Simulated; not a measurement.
# H on the Cl site in KCl: how the atoms around it move

H on the Cl site in KCl, a crystal with space group Fm3̄m: neutral, in a supercell of 54 atoms. The atoms were relaxed with PBEsol.

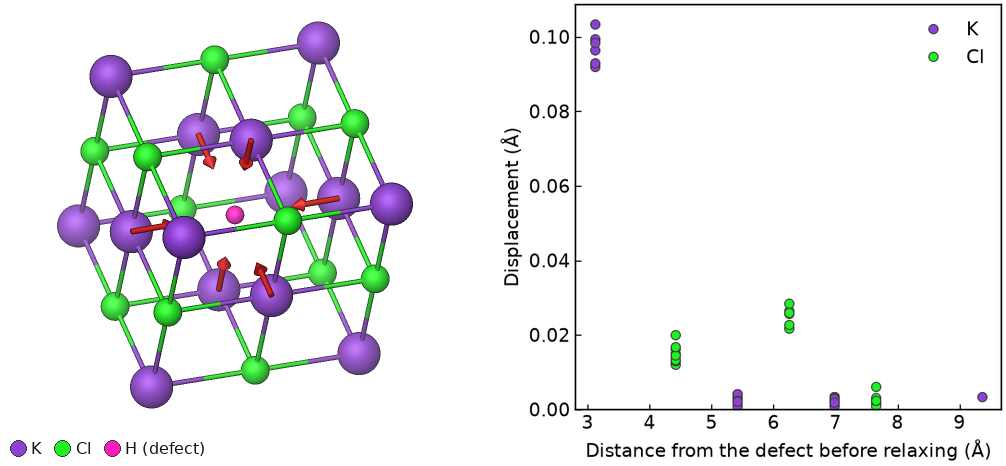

Left: the surroundings of the defect before relaxing, with arrows 14 times as long as the displacements. Right: how far each other atom moves.

The nearest neighbours of the H atom are six K. Their distance from it shrinks from 3.12 to 3.02 Å on average. The largest displacement of another atom is 0.10 Å; beyond 6.6 Å, half the shortest distance between a defect and its periodic image, no atom moves by more than 0.01 Å.

Measured cost: 61 s on 4 threads of Arm Neoverse V1, shared host (relaxation of atoms, PBEsol, K27HCl26, 54 atoms, k-mesh 1×1×1, cutoff 420 eV).
